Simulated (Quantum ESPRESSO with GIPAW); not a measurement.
# BaGaBO3F2: from the crystal structure to its NMR spectrum

Wanted: NMR shieldings for each site of BaGaBO3F2.

Method: DFT, PBEsol, plane-wave PAW (pslibrary 1.0.0 recipes), scalar-relativistic, GIPAW; a patched development version of the program, in Quantum ESPRESSO with GIPAW 8.0dev (patched build).

## 1. The starting structure

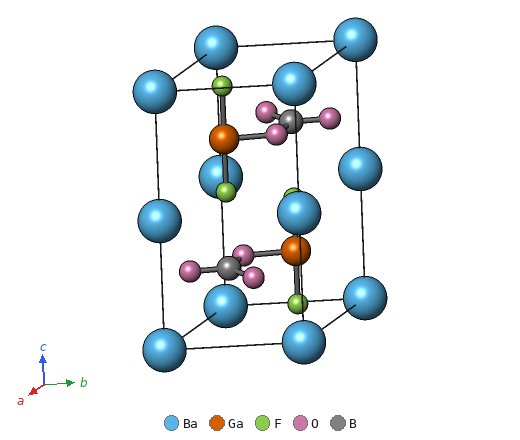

Start, viewed slightly off an axis; barium blue, gallium orange, fluorine green, oxygen pink, boron grey. Some periodic images of atoms are drawn too.

The cell is an entry of the Crystallography Open Database; it need not be the form that is stable at ambient conditions.

This structure had its atoms relaxed beforehand (DFT, PBEsol, plane-wave PAW (pslibrary 1.0.0 recipes), Quantum ESPRESSO with GIPAW), starting from the database entry, since shieldings follow bond lengths closely.

## 2. Ground state

GIPAW is a response on top of the ground state, so the wavefunctions come first. Their errors pass straight into the induced current, hence the tight threshold. No empty states are asked for: the response is solved without them. The mesh has a spacing of 0.50 Å⁻¹ at most. The PAW files were made with ld1.x from the pslibrary 1.0.0 recipes, with GIPAW reconstruction switched on (the recipe of F slightly mended, as the packaged one fails to give a sound file).

scf.in

```
&control
  calculation = 'scf'
  prefix = 'x'
  outdir = './tmp/'
  pseudo_dir = './'
/
&system
  ibrav = 0
  nat = 16
  ntyp = 5
  ecutwfc = 70
  ecutrho = 420
  nbnd = 58
/
&electrons
  conv_thr = 1.0d-10
  mixing_beta = 0.7
  electron_maxstep = 100
/
ATOMIC_SPECIES
  Ba 137.327 Ba.pbesol-spn-kjpaw_psl.1.0.0-gipaw.UPF
  Ga 69.723 Ga.pbesol-dn-kjpaw_psl.1.0.0-gipaw.UPF
  F 18.998 F.pbesol-n-kjpaw_psl.1.0.0-gipaw.UPF
  O 15.999 O.pbesol-n-kjpaw_psl.1.0.0-gipaw.UPF
  B 10.810 B.pbesol-n-kjpaw_psl.1.0.0-gipaw.UPF
CELL_PARAMETERS angstrom
  4.90700000 0.00000000 0.00000000
  -2.45350000 4.24958666 0.00000000
  0.00000000 0.00000000 9.62000000
ATOMIC_POSITIONS crystal
  Ba 0.00000000 0.00000000 0.50000000
  Ba -0.00000000 -0.00000000 -0.00000000
  Ga 0.66666667 0.33333333 0.75000000
  Ga 0.33333333 0.66666667 0.25000000
  F 0.33333333 0.66666667 0.45500008
  F 0.66666667 0.33333333 0.95500008
  F 0.66666667 0.33333333 0.54499992
  F 0.33333333 0.66666667 0.04499992
  O 0.30740793 0.93436743 0.75000000
  O 0.93436743 0.62695950 0.25000000
  O 0.62695950 0.69259207 0.75000000
  O 0.69259207 0.06563257 0.25000000
  O 0.06563257 0.37304050 0.75000000
  O 0.37304050 0.30740793 0.25000000
  B 0.33333333 0.66666667 0.75000000
  B 0.66666667 0.33333333 0.25000000
K_POINTS automatic
  3 3 2 0 0 0
```

Command:

```
> mpirun -np 4 pw.x -nk 4 -in scf.in > scf.out
```

The log of the run:

```text
[...]
as large as its charge; the limit is 4.5
     Functions over the limit replaced by smooth ones with the moment of the charge, as mend_augmentation asks: 4
[...]
as large as its charge; the limit is 4.5
     Functions over the limit replaced by smooth ones with the moment of the charge, as mend_augmentation asks: 1
     This moves results (see INPUT_PW). Waves and levels in the save fit builds from 8.0dev_s219 on
     using ibrav=0 with symmetry is DISCOURAGED, use correct ibrav instead

     bravais-lattice index     =            0
     lattice parameter (alat)  =       9.2729  a.u.
     unit-cell volume          =    1353.7374 (a.u.)^3
     number of atoms/cell      =           16
     number of atomic types    =            5
     number of electrons       =       116.00
     number of Kohn-Sham states=           58
     kinetic-energy cutoff     =      70.0000  Ry
     charge density cutoff     =     420.0000  Ry
     scf convergence threshold =      1.0E-10
     mixing beta               =       0.7000
     number of iterations used =            8  plain     mixing
     Exchange-correlation= SLA-PW-PSX-PSC
                           (   1   4  10   8   0   0   0)
[...]
Ba               10.00   137.32700     Ba( 1.00)
     Ga               13.00    69.72300     Ga( 1.00)
     F                 7.00    18.99800     F ( 1.00)
     O                 6.00    15.99900     O ( 1.00)
     B                 3.00    10.81000     B ( 1.00)

     12 Sym. Ops., with inversion, found ( 6 have fractional translation)
[...]
number of k points=     6
[...]
Dense  grid:   196865 G-vectors     FFT dimensions: (  64,  64, 120)

     Smooth grid:   107179 G-vectors     FFT dimensions: (  50,  50, 100)

     Check: negative core charge=   -0.000001

     Initial potential from superposition of free atoms

     starting charge     115.9627, renormalised to     116.0000
     Starting wfcs are   76 randomized atomic wfcs

     Self-consistent Calculation

     iteration #  1     ecut=    70.00 Ry     beta= 0.70
     Davidson diagonalization with overlap
     ethr =  1.00E-02,  avg # of iterations =  2.0

     total energy              =   -1913.81969132 Ry
     estimated scf accuracy    <       2.98183984 Ry

     iteration #  2     ecut=    70.00 Ry     beta= 0.70
     Davidson diagonalization with overlap
     ethr =  2.57E-03,  avg # of iterations =  6.0

     total energy              =   -1915.13686979 Ry
     estimated scf accuracy    <       2.73129130 Ry

     iteration #  3     ecut=    70.00 Ry     beta= 0.70
     Davidson diagonalization with overlap
     ethr =  2.35E-03,  avg # of iterations =  2.0

     total energy              =   -1915.34465283 Ry
     estimated scf accuracy    <       0.39918938 Ry

[...]
total energy              =   -1915.76938458 Ry
[...]
iteration # 33     ecut=    70.00 Ry     beta= 0.70
     Davidson diagonalization with overlap
     ethr =  2.33E-13,  avg # of iterations =  7.2

     total energy              =   -1915.76938458 Ry
     estimated scf accuracy    <          2.0E-10 Ry

     iteration # 34     ecut=    70.00 Ry     beta= 0.70
     Davidson diagonalization with overlap
     ethr =  1.74E-13,  avg # of iterations =  2.8

     End of self-consistent calculation
     [one-electron energies left out]

!    total energy              =   -1915.76938458 Ry
     total all-electron energy =    -42097.761975 Ry
     estimated scf accuracy    <          9.8E-11 Ry

     The total energy is the sum of the following terms:
     one-electron contribution =    -399.06649315 Ry
     hartree contribution      =     291.46775470 Ry
     xc contribution           =    -205.08474422 Ry
     ewald contribution        =    -538.67271076 Ry
     one-center paw contrib.   =   -1064.41319114 Ry

     convergence has been achieved in  34 iterations
[...]
JOB DONE.
```

The job ended after 4 min (4 MPI ranks of Arm Neoverse V1, shared host; peak memory 1.8 GiB; 16 min of CPU time).

It converged in 34 cycles to an estimated accuracy of 1e-10 Ry, on 6 irreducible k-points.

[end of part 1 of 2]

[Banner, clock, file and message-heading lines were taken out of the pw.x and gipaw.x logs.]

[Logs are printed without paths, hosts, clocks, repeated set-up lines and the standing remarks that a program may print on its own settings, such as how far it seeks lower states.]

[Hosts, paths, dates, database ids (printed as entryN), source tags and the programs' standing remarks are cut or masked in the printed files.]

[Where no reference line passes its bar on scatter, no shift is given, so a measured shift of this compound may stand uncompared.]
